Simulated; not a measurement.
# Structure of LiB

LiB in the orthorhombic space group Imma, with a = 3.071 Å, b = 6.101 Å and c = 5.631 Å. This is the relaxed structure, by PBEsol.

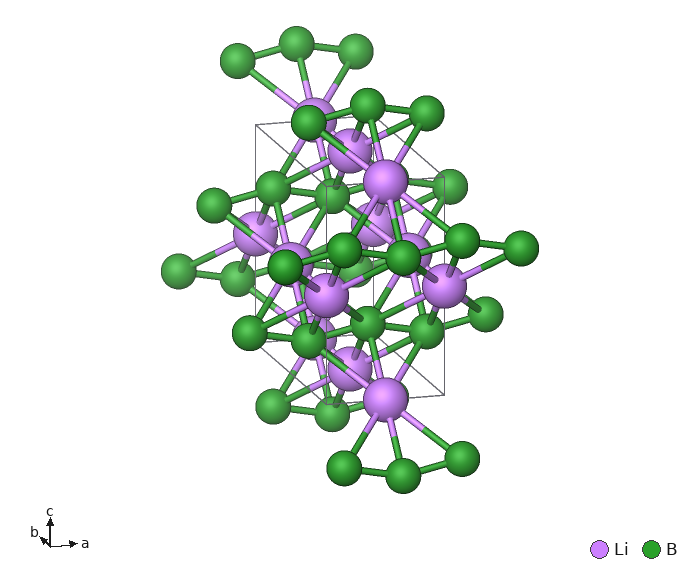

Thin lines mark the conventional cell. Atoms beyond the cell are drawn where they complete the neighbours of those inside.

Around each Li lie six B, two at 2.19 Å and four at 2.50 Å. Each B is bound to two B and six Li. Taken together, the bonds run through the whole crystal in three dimensions.

The conventional cell holds 4 formula units in 105.5 Å³, which makes a density of 1.12 g/cm³. The structure is taken as given: this run doesn't tell whether it is the form that the compound takes at room conditions.

Cost of the run (cell relaxation, PBEsol, LiB, 4 atoms, k-mesh 16×16×16, cutoff 420 eV): 16 s of wall time on 4 threads of Arm Neoverse V1, shared host.
